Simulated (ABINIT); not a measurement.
System: AlN, space group P6_3mc (No. 186).

Input file:
```
# Datasets
ndtset 3

# Pseudopotentials
pp_dirpath "./"
pseudos "Al.upf, N.upf"

# Structure
acell 3.12849019 3.1284901875 5.01498407 Angstrom
rprim
     1.0000000000     0.0000000000     0.0000000000
    -0.4999999988     0.8660254045     0.0000000000
     0.0000000000     0.0000000000     1.0000000000
ntypat 2
znucl 13 7
natom 4
typat 1 1 2 2
chkprim 0
chksymtnons 0
tolsym 1.0e-6
xred
            1/3            2/3  -0.0007726000
            2/3            1/3   0.4992274000
            1/3            2/3   0.3807726000
            2/3            1/3   0.8807726000

# Plane-wave basis
ecut 42.0
ecutsm 0.5

# k points
ngkpt 8 8 4
nshiftk 1
shiftk 0.0 0.0 0.5

# Exchange and correlation
ixc 11

# Bands and occupations
nband 8
occopt 1

# SCF cycle
nstep 80
diemac 6.0

# Output
prteig 0
prtebands 0
prtwf 0
prtden 0
prtpot 0

# Dataset 1: ground state
kptopt1 1
tolvrs1 1.0e-15
prtwf1 1

# Dataset 2: derivatives of the wave functions by k
iscf2 -3
rfelfd2 2
rfdir2 1 1 1
getwfk2 1
kptopt2 2
nqpt2 1
qpt2 0.0 0.0 0.0
tolwfr2 1.0e-18
prtwf2 1

# Dataset 3: response at q = 0 to electric field, atomic displacements, strain
rfelfd3 3
rfphon3 1
rfstrs3 3
rfatpol3 1 4
rfdir3 1 1 1
getwfk3 1
getddk3 2
kptopt3 2
nqpt3 1
qpt3 0.0 0.0 0.0
tolvrs3 1.0e-8
```

Command:
```bash
abinit run.abi > log 2>&1
mrgddb < mrgddb.in > mrgddb.log 2>&1
anaddb anaddb.abi > anaddb.log 2>&1
```

Method: plane-wave DFT, no spin polarisation; elastic constants in Voigt order on the axes of the given cell (ABINIT 10.8.3). Level: PBE.

- k mesh: 8×8×4
- occupations: fixed
- potentials: PseudoDojo NC SR PBE v0.4.1 standard
- wave cutoff: 1143 eV
- program settings: cutoff over hint 1

Describe the result: the Young's modulus as a function of direction in the xy, xz and yz planes.

Over all directions E runs from 287 to 319 GPa, a ratio of 1.11, so the solid is nearly isotropic. E is 319 GPa along x, 319 GPa along y and 318 GPa along z, and 290 GPa along the body diagonal x + y + z. The Hill averages are K = 193 GPa and G = 122 GPa; K/G = 1.59.

Stiffness matrix C (GPa), Voigt order:
```json
{"": "xx", "xx": "374.6", "yy": "126.6", "zz": "96.4", "yz": "0.0", "xz": "0.0", "xy": "0.0"}
{"": "yy", "xx": "126.6", "yy": "374.6", "zz": "96.4", "yz": "0.0", "xz": "0.0", "xy": "0.0"}
{"": "zz", "xx": "96.4", "yy": "96.4", "zz": "354.9", "yz": "0.0", "xz": "0.0", "xy": "0.0"}
{"": "yz", "xx": "0.0", "yy": "0.0", "zz": "0.0", "yz": "112.6", "xz": "0.0", "xy": "0.0"}
{"": "xz", "xx": "0.0", "yy": "0.0", "zz": "0.0", "yz": "0.0", "xz": "112.6", "xy": "0.0"}
{"": "xy", "xx": "0.0", "yy": "0.0", "zz": "0.0", "yz": "0.0", "xz": "0.0", "xy": "124.0"}
```

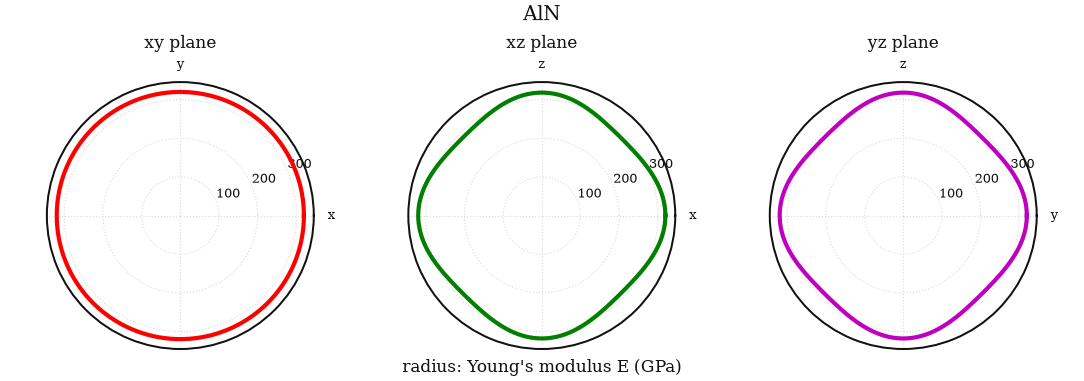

The PBE elastic-constant run behind this (4 atoms in its input) needed 24 min of wall time on one thread of AMD EPYC 7R43 (Zen 3). The host was shared with other jobs.
